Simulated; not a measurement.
## Single-point calculation of Ti24BO16 (part 1 of 3)

- system: Ti24BO16 (defect cell, 41 atoms in the cell)
- method: DFT PBE, scalar-relativistic, plane waves, PAW, spin-polarised

The structure derives from a Materials Project entry. Figures and captions count atoms from 1; the log counts them from 0 in places.

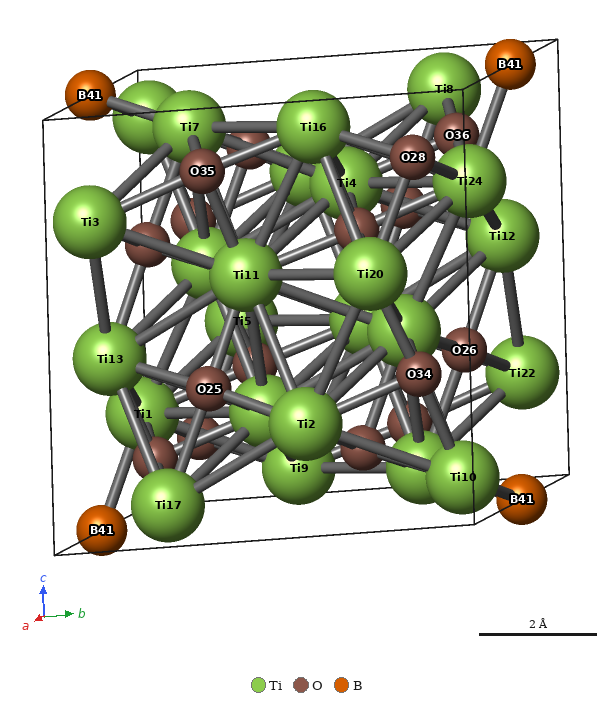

The input geometry (ball-and-stick view of the cell of the calculation, seen slightly off an axis; atoms are numbered from 1 in the order of the input). An atom can appear more than once, as a periodic image. Near neighbours in the periodic cell (some may lie outside the picture): Ti has 1 B at 2.13 Å, 4 O at 2.09 to 2.15 Å and 12 Ti at 2.93 to 3.06 Å; Ti has 4 O at 2.06 to 2.14 Å and 12 Ti at 2.91 to 3.04 Å; O has 6 Ti at 2.06 to 2.15 Å; B has 6 Ti at 2.13 Å.

## Summary

```json
{"quantity": "outcome", "value": "converged"}
{"quantity": "electrons treated", "value": "387"}
{"quantity": "free energy", "value": "−69269.9208 eV"}
{"quantity": "Fermi energy", "value": "16.254 eV"}
{"quantity": "gap on the k-point mesh", "value": "none (metallic)"}
{"quantity": "net moment of the cell", "value": "0.00 μB"}
{"quantity": "integrated absolute moment", "value": "0.00 μB"}
{"quantity": "largest force (length of the vector)", "value": "0.033 eV/Å"}
{"quantity": "hardware", "value": "4 threads of Arm Neoverse V2, 24 GiB of memory available, shared host"}
{"quantity": "wall time", "value": "7.5 min (CPU time 29 min)"}
{"quantity": "peak memory", "value": "3.6 GiB"}
```

## Remarks

The program warns: some starting moments were not kept.

## Input file
```yaml
crystal:
  lattice:
    - [-5.102133, -2.945718, 4.953795]
    - [5.102133, -2.945718, 4.953795]
    - [0.0, 5.891435, 4.953795]
  atoms:
    - { symbol: Ti, position: [0.4191585433, 0.0858384606, 0.253022475], spin: 0.2 }
    - { symbol: Ti, position: [0.9166093127, 0.5862044585, 0.2512215327] }
    - { symbol: Ti, position: [0.9156193104, 0.0857361565, 0.7501851904] }
    - { symbol: Ti, position: [0.4131973277, 0.5831169252, 0.7463093041] }
    - { symbol: Ti, position: [0.0864557073, 0.2512987508, 0.4161992634] }
    - { symbol: Ti, position: [0.5861070484, 0.7502763843, 0.4152346317] }
    - { symbol: Ti, position: [0.5862559677, 0.2530570844, 0.9187671613], spin: 0.2 }
    - { symbol: Ti, position: [0.0834578609, 0.7462736269, 0.9128419739] }
    - { symbol: Ti, position: [0.2507119402, 0.4152087782, 0.0857731227] }
    - { symbol: Ti, position: [0.7534685146, 0.9188062499, 0.0858060305], spin: 0.2 }
    - { symbol: Ti, position: [0.7514638102, 0.4161871517, 0.5860804075] }
    - { symbol: Ti, position: [0.2467226421, 0.912888491, 0.5831269129] }
    - { symbol: Ti, position: [0.7546472758, 0.0878131483, 0.4174541372] }
    - { symbol: Ti, position: [0.2497127746, 0.5843395807, 0.4143662723] }
    - { symbol: Ti, position: [0.2478088586, 0.0817902697, 0.9146093076], spin: 0.2 }
    - { symbol: Ti, position: [0.7506905349, 0.5853352855, 0.9148067653] }
    - { symbol: Ti, position: [0.9177138143, 0.2542255237, 0.0875756241] }
    - { symbol: Ti, position: [0.4151204268, 0.7475466724, 0.081784616], spin: 0.2 }
    - { symbol: Ti, position: [0.4151995741, 0.2502388547, 0.5852901769] }
    - { symbol: Ti, position: [0.9147712437, 0.7493731001, 0.5843355146] }
    - { symbol: Ti, position: [0.5880574577, 0.4174672627, 0.2542120109] }
    - { symbol: Ti, position: [0.0856925837, 0.9148103638, 0.2502975259] }
    - { symbol: Ti, position: [0.084742029, 0.4144801119, 0.7492732267] }
    - { symbol: Ti, position: [0.5820778451, 0.914704935, 0.7474832781], spin: 0.2 }
    - { symbol: O, position: [0.8413997742, 0.3410649421, 0.3408557589] }
    - { symbol: O, position: [0.339286946, 0.8365480049, 0.3368542883] }
    - { symbol: O, position: [0.3368801487, 0.3368041576, 0.8388254827] }
    - { symbol: O, position: [0.8371934863, 0.8388826375, 0.8366349672] }
    - { symbol: O, position: [0.6714504429, 0.1711706868, 0.1712855043] }
    - { symbol: O, position: [0.1622797553, 0.6618953371, 0.1598159543] }
    - { symbol: O, position: [0.1620983975, 0.1599525229, 0.6617739738] }
    - { symbol: O, position: [0.6603070639, 0.6617964905, 0.6618356147] }
    - { symbol: O, position: [0.3410395871, 0.3386796156, 0.3387433011] }
    - { symbol: O, position: [0.8390774017, 0.8407486458, 0.3387311795] }
    - { symbol: O, position: [0.8390908374, 0.3387971691, 0.8404871015] }
    - { symbol: O, position: [0.3297529285, 0.8293459765, 0.8294022619] }
    - { symbol: O, position: [0.1640045556, 0.1618076654, 0.1638761274] }
    - { symbol: O, position: [0.6643937755, 0.6636892658, 0.1616892532] }
    - { symbol: O, position: [0.6620127962, 0.1639505547, 0.6637867635] }
    - { symbol: O, position: [0.1599691209, 0.6596740002, 0.6594950715] }
    - { symbol: B, position: [0.500623295, 0.0003251526, 0.0002594235], spin: 0.2 }
magnetization:
  spin_polarized: true
basis:
  ecutwfc: 420
  fft_grid_basis: typed
kpoints:
  mp_grid: { grid: [3, 3, 3] }
hamiltonian:
  xc: pbe
  pseudopotentials: { kind: paw }
scf:
  occupations: { method: gaussian, width: 0.05 }
output:
  forces: true
  stress: false
  eigenvalues: true
  bader: true
  write_density: true
  volumetric_format: npy
  populations: true
```

Command:
```bash
dft run input.yaml --threads 4 --pin off --max-ram 10240MiB --backend cpu --events-out ev --progress --plain --runs-dir out
```

## What the program printed
```
Engine: dft, aarch64-unknown-linux-gnu
Pseudopotentials: kind: paw
Pseudopotential: Ti, paw, valence charge 12, recommended cutoff 420 eV (normal), Ti.paw
Pseudopotential: O, paw, valence charge 6, recommended cutoff 420 eV (normal), O.paw
Pseudopotential: B, paw, valence charge 3, recommended cutoff 420 eV (normal), B.paw
Functional definition: PBE
  parameter kappa = 0.804
  parameter beta = 0.06672455060314922
  exchange = pbe_x(kappa = kappa, mu = beta*pi^2/3)
  correlation = pbe_c(beta = beta)
Crystal: 41 atoms, lattice volume = 446.717 Å³
Basis set: ecut = 420 eV, 8729 PW (Γ), exchange–correlation on 108×108×108 points (8 copies of the dense FFT grid, shifted against one another)
Bands: 236, of which v1, the nominal top of the filled ones, is band 194 counted from 1 (193 counted from 0)
Symmetry: 1 space group operations
Space group: P1 (ITA 1), of the structure as read, at distance tolerance 7.6e-5 Å
Magnetic group: BNS 1.1 (UNI 1), of the structure as read, at distance tolerance 7.6e-5 Å
k-points: 14 of 27 (time reversal used)
Non-local potential: Ti, projectors of the file, l = 0: 3, l = 1: 2, l = 2: 3, l = 3: 1
Non-local potential: O, projectors of the file, l = 0: 2, l = 1: 2, l = 2: 1
Non-local potential: B, projectors of the file, l = 0: 2, l = 1: 2, l = 2: 1
PAW form: soft (Blöchl's): semilocal exchange-correlation on the pseudo side does not see the compensation charge
PAW one-centre angular grid: Ti, 590 points (default); XC on 64 Gauss nodes
PAW one-centre angular grid: O, 110 points (default); XC on 64 Gauss nodes
PAW one-centre angular grid: B, 110 points (default); XC on 64 Gauss nodes
Initial density: superposition of atomic densities (chi_scale 0.1, normalization cell, long waves kept (reshape's long-wave potential 0.01 eV rms))
Starting moments: Σ|m| = 1.4 μB on 7 of 41 sites
Initial wavefunctions: pseudopotential atomic-orbital guess
Functional: x = pbe(κ = 0.804, μ = 0.2195149727645171), c = pbe(β = 0.06672455060314922)
SCF iter   1: F=—  HF=-69274.044026 eV  |F-HF|=—  |Δ(HF+E_count)|=         —  Δρ=6.14e-2 (↑6.14e-2 ↓6.13e-2)  dr2=8.22e1  dr2_m=1.02e-1  M=0.070 μB ∫|m|=0.221 μB  β_m=0.30  ethr=3.10e-3  ⟨swp⟩=5.8  Hψ=25756  notcnv=0
Mixer restart at iter 1: flushing history
preconditioner: auto → Kerker (q_TF=auto, 2.664 Å⁻¹)  [metal: Δε(μ)=0.006 eV  Ē_g=8.124 eV  σ=0.050 eV  W_gap=0.07  n_scr=142 (ndim 8)  ℏωp=24.5 eV  f_vac=0.000  D(μ)=17.83/eV (n_scr^D=142)]
spin=Collinear: Kerker preconditioning applied to the charge; magnetization (m = ρ↑ − ρ↓) channel mixes plain (no charge-response kernel on spin).
SCF iter   2: F=—  HF=-69267.502690 eV  |F-HF|=—  |Δ(HF+E_count)|=    6.54e0  Δρ=2.44e-2 (↑2.33e-2 ↓2.44e-2)  dr2=1.94e1  dr2_m=5.34e-2  M=0.062 μB ∫|m|=0.174 μB  β_m=0.38  ethr=3.10e-3  ⟨swp⟩=3.0  Hψ=10805  notcnv=0  defer=940
SCF iter   3: F=—  HF=-69270.294492 eV  |F-HF|=—  |Δ(HF+E_count)|=    2.79e0  Δρ=1.46e-2 (↑1.33e-2 ↓1.46e-2)  dr2=9.43e0  dr2_m=1.64e-2  M=0.041 μB ∫|m|=0.126 μB  β_m=0.69  ethr=3.10e-3  ⟨swp⟩=2.0  Hψ=10118  notcnv=0  defer=970
SCF iter   4: F=—  HF=-69269.361449 eV  |F-HF|=—  |Δ(HF+E_count)|=   9.33e-1  Δρ=9.66e-3 (↑9.66e-3 ↓9.65e-3)  dr2=3.40e0  dr2_m=1.22e-4  M=-0.013 μB ∫|m|=0.019 μB  β_m=0.63  ethr=2.44e-3  ⟨swp⟩=3.1  Hψ=10416  notcnv=0  defer=946
SCF iter   5: F=—  HF=-69269.588589 eV  |F-HF|=—  |Δ(HF+E_count)|=   2.27e-1  Δρ=5.76e-3 (↑5.68e-3 ↓5.76e-3)  dr2=8.70e-1  dr2_m=1.25e-4  M=-0.012 μB ∫|m|=0.014 μB  β_m=0.59  ethr=8.80e-4  ⟨swp⟩=3.2  Hψ=8604  notcnv=0  defer=940
SCF iter   6: F=—  HF=-69269.878843 eV  |F-HF|=—  |Δ(HF+E_count)|=   2.90e-1  Δρ=1.90e-3 (↑1.87e-3 ↓1.90e-3)  dr2=1.01e-1  dr2_m=1.83e-5  M=-0.007 μB ∫|m|=0.009 μB  β_m=0.76  ethr=2.25e-4  ⟨swp⟩=2.0  Hψ=7760  notcnv=0  defer=940
SCF iter   7: F=—  HF=-69269.925115 eV  |F-HF|=—  |Δ(HF+E_count)|=   4.63e-2  Δρ=1.18e-3 (↑1.16e-3 ↓1.18e-3)  dr2=4.88e-2  dr2_m=1.57e-6  M=-0.003 μB ∫|m|=0.004 μB  β_m=0.73  ethr=2.62e-5  ⟨swp⟩=2.0  Hψ=9138  notcnv=0  defer=940
SCF iter   8: F=—  HF=-69269.924100 eV  |F-HF|=—  |Δ(HF+E_count)|=   1.01e-3  Δρ=1.03e-3 (↑1.03e-3 ↓1.03e-3)  dr2=3.62e-2  dr2_m=5.44e-7  M=-0.002 μB ∫|m|=0.003 μB  β_m=0.56  ethr=1.26e-5  ⟨swp⟩=2.0  Hψ=7966  notcnv=0  defer=940
SCF iter   9: F=—  HF=-69269.920665 eV  |F-HF|=—  |Δ(HF+E_count)|=   3.43e-3  Δρ=2.02e-4 (↑2.02e-4 ↓1.96e-4)  dr2=1.16e-3  dr2_m=4.98e-7  M=-0.001 μB ∫|m|=0.002 μB  β_m=0.75  ethr=9.35e-6  ⟨swp⟩=2.0  Hψ=7414  notcnv=0  defer=940
SCF iter  10: F=—  HF=-69269.920787 eV  |F-HF|=—  |Δ(HF+E_count)|=   1.22e-4  Δρ=8.08e-5 (↑7.97e-5 ↓8.08e-5)  dr2=1.30e-4  dr2_m=1.25e-7  M=-0.001 μB ∫|m|=0.001 μB  β_m=0.77  ethr=2.99e-7  ⟨swp⟩=2.0  Hψ=8728  notcnv=0  defer=940
SCF iter  11: F=—  HF=-69269.920799 eV  |F-HF|=—  |Δ(HF+E_count)|=   1.21e-5  Δρ=5.70e-5 (↑5.66e-5 ↓5.70e-5)  dr2=9.99e-5  dr2_m=1.12e-8  M=-0.000 μB ∫|m|=0.000 μB  β_m=0.65  ethr=3.35e-8  ⟨swp⟩=2.0  Hψ=9322  notcnv=0  defer=940
SCF iter  12: F=—  HF=-69269.920806 eV  |F-HF|=—  |Δ(HF+E_count)|=   6.47e-6  Δρ=2.85e-5 (↑2.80e-5 ↓2.85e-5)  dr2=2.63e-5  dr2_m=7.76e-9  M=-0.000 μB ∫|m|=0.000 μB  β_m=0.62  ethr=2.58e-8  ⟨swp⟩=2.0  Hψ=7530  notcnv=0  defer=940
SCF iter  13: F=—  HF=-69269.920806 eV  |F-HF|=—  |Δ(HF+E_count)|=   3.03e-7  Δρ=1.03e-5 (↑9.75e-6 ↓1.03e-5)  dr2=3.02e-6  dr2_m=3.32e-9  M=-0.000 μB ∫|m|=0.000 μB  β_m=0.74  ethr=6.79e-9  ⟨swp⟩=2.0  Hψ=7516  notcnv=0  defer=940
SCF iter  14: F=—  HF=-69269.920806 eV  |F-HF|=—  |Δ(HF+E_count)|=   7.09e-8  Δρ=5.18e-6 (↑5.07e-6 ↓5.18e-6)  dr2=1.04e-6  dr2_m=5.36e-10  M=-0.000 μB ∫|m|=0.000 μB  β_m=0.75  ethr=7.79e-10  ⟨swp⟩=2.0  Hψ=8930  notcnv=0  defer=940
SCF iter  15: F=—  HF=-69269.920806 eV  |F-HF|=—  |Δ(HF+E_count)|=   5.70e-8  Δρ=4.71e-6 (↑4.71e-6 ↓4.70e-6)  dr2=8.35e-7  dr2_m=6.01e-11  M=-0.000 μB ∫|m|=0.000 μB  β_m=0.60  ethr=2.69e-10  ⟨swp⟩=2.0  Hψ=8356  notcnv=0  defer=940
SCF iter  16: F=—  HF=-69269.920806 eV  |F-HF|=—  |Δ(HF+E_count)|=   4.32e-8  Δρ=1.29e-6 (↑1.29e-6 ↓1.29e-6)  dr2=5.43e-8  dr2_m=2.56e-11  M=-0.000 μB ∫|m|=0.000 μB  β_m=0.61  ethr=2.16e-10  ⟨swp⟩=2.0  Hψ=7466  notcnv=0  defer=940
SCF iter  17: F=-69269.920806 eV  HF=-69269.920806 eV  |F-HF|=1.73e-8  |Δ(HF+E_count)|=   5.52e-9  Δρ=7.90e-7 (↑7.88e-7 ↓7.90e-7)  dr2=1.95e-8  dr2_m=7.89e-12  M=-0.000 μB ∫|m|=0.000 μB  ethr=1.40e-11  ⟨swp⟩=12.6  Hψ=30244  notcnv=0
SCF 1 converged in 17 iterations: F = -69269.920806 eV  dr2 = 1.95e-8
  greatest PAW one-centre occupation: 0.999 electrons in one spin orbital (limit 2), on the Ti atom at site 20 (counted from 0), in its partial waves of l = 0
```

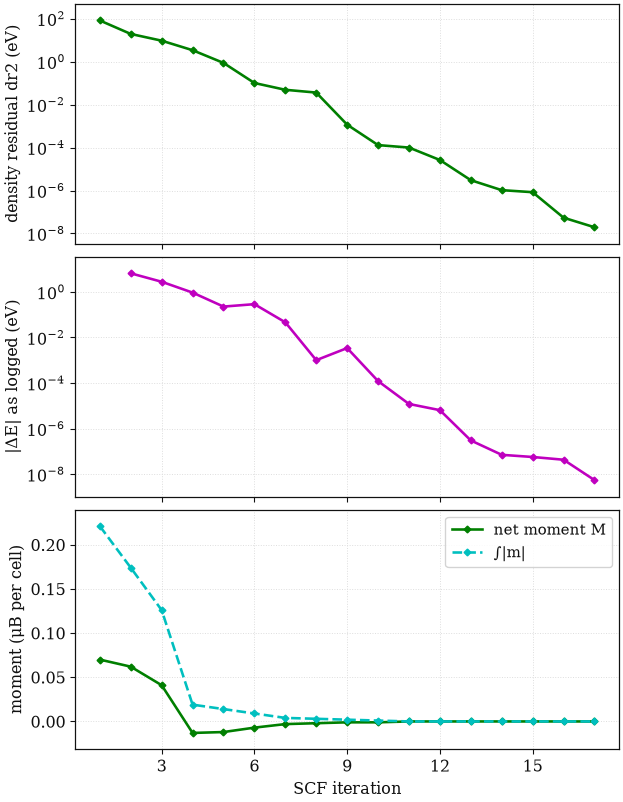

Convergence of the self-consistent field: density residual dr2, size of the energy change and magnetic moment against the SCF iteration. The residual falls at every step. The net moment stays at 0.0 μB per cell, and ∫|m| falls to zero.

```
WARN: the starting moments were not kept: the SCF closed with an absolute magnetisation of 2.4e-5 μB, where they sum to 1.4 μB in size (7 sites). That is at most 0.1 of that sum. Measured as dr2_m measures the in/out step, that magnetisation stands 1.5e-11 eV from none, at or under the dr2_threshold of 1.0e-7 eV: it is no larger than a step whose dr2_m would equal this threshold. The system may hold no moment; this SCF shows only that its start led to no more than that. To try another start: raise the starting moments (crystal.atoms[].spin, magnetization.per_species, magnetization.initial_magnetization, or on a non-collinear deck that types none of these the spinor_matrix: blocks that start its atoms; where the total moment is fixed, keep their sum and leave initial_magnetization as it is; typed ones take the place of any that the run laid by itself, positive ones on a crystal's lanthanoids without a Hubbard term where scf.initial_density.shell_occupations: [] is typed) or, if the notice of its spin-set hold's release reads "site moments contracting" or "site moments show no strong build", lengthen the hold (scf.mixing.spin_hold: { on: { confirm: 4 } }). Each may lead to a state that holds a moment. A second SCF, from the converged charge density, with the starting moments and any scf.initial_density.shell_occupations laid on it anew, would have followed, and was not run: the deck does not ask for one (magnetization.retry_lost_moments is false, the default). To let it run, set magnetization.retry_lost_moments: true and run the deck again, where that key's refused combinations let it; where memory then withholds it, that run's warning says so.
SCF converged after 17 iterations
Magnetization: -0.0000 μB (193.5000 up, 193.5000 down)
Absolute magnetization: 0.0000 μB (∫|ρ↑−ρ↓|, with the PAW one-centre terms)
Spin contamination: 0.0000 ħ² per cell (⟨S²⟩ above its minimum at these occupations)
Per-site moments (μB) at R_I (Å): [(-2.8688269108347e-7, 0.8619208816073692), (-7.839723687513043e-7, 0.8477799569220409), (-6.359163773023412e-7, 0.8498291895541588), (-7.739323655194155e-7, 0.8541882524707706), (-7.743961056914373e-7, 0.8477678248660161), (-6.062512484325656e-7, 0.8502053276726511), (-3.032626627610707e-7, 0.8622078039929547), (-7.061509309965417e-7, 0.8539838428606428), (-5.822084819259901e-7, 0.8502519523801568), (-2.93929818085861e-7, 0.8615793772925584), (-8.14587675650201e-7, 0.8481113971419321), (-7.050365429574407e-7, 0.8541289101884746), (-6.991502245342851e-7, 0.8541188129034185), (-8.123498133825009e-7, 0.8479547989736227), (-2.965072991002802e-7, 0.8620084744267981), (-5.220001995133648e-7, 0.8501086689808964), (-7.22298247207726e-7, 0.854044136098295), (-2.6400359116756343e-7, 0.8619228780496367), (-5.881523853168966e-7, 0.849980899776604), (-7.949819344576227e-7, 0.8479321862084296), (-8.093514002874182e-7, 0.8539521082036774), (-6.434793876312322e-7, 0.8500663970173458), (-7.865277666210711e-7, 0.8480439704680925), (-2.870994453577267e-7, 0.8617950946659871), (-7.250818134530913e-9, 0.8477678248660161), (2.0544411838189537e-8, 0.8541289101884746), (2.3241771719153032e-8, 0.8541882524707706), (1.8387134452951802e-8, 0.8539838428606428), (5.710710331412012e-8, 0.8565707414285861), (5.198549336520944e-8, 0.8502519523801568), (5.432614959023007e-8, 0.8498291895541588), (5.361256819297207e-8, 0.8502053276726511), (5.7467845863610086e-8, 0.849980899776604), (5.42380230084249e-8, 0.8500663970173458), (5.143893070171988e-8, 0.8501086689808964), (5.5088243402787206e-8, 0.8566644788610266), (2.276434987417795e-8, 0.854044136098295), (2.027773867577973e-8, 0.8539521082036774), (2.343216690301675e-8, 0.8541188129034185), (-8.668675815521676e-9, 0.8479321862084296), (-2.5183612585993695e-7, 0.8776110351462173)]
Free energy (F): -69269.920806 eV
Harris-Foulkes:  -69269.920806 eV  (|F-HF|=1.73e-8)
Internal energy: -69269.895193 eV  (E = F + TS)
E sigma→0 (E₀):  -69269.908000 eV
Entropy (-TS):   -0.025613 eV (-0.625 meV/atom)
Fermi energy:    16.254136 eV
--- Per-component energies (eV) ---
  E_band       = -2816.430504
  E_kinetic    = 9485.165112
  E_local      = -21785.417766  (includes V_loc(G=0)·N_el)
  E_nonlocal   = 972.204087
  E_hartree    = 8858.943957
  E_xc         = -3586.813205
  E_vxc        = -4521.141187  (∫ρ·V_xc dr)
  E_paw        = -27759.202120  (= ΣΔE_a)
  E_vpaw       = -4685.170208  (= ΣTr[D̂ρ^β])
  E_aug_tail   = 0.041581  (compensation charges beyond the density's cutoff)
  E_ewald      = -35454.816839
  E_smearing   = -0.025613  (= −TS)
  E_closure    = 0.000000  (closes the sum)
  Σ components = -69269.920806   (vs F -69269.920806, Δ=0.00e0)
```
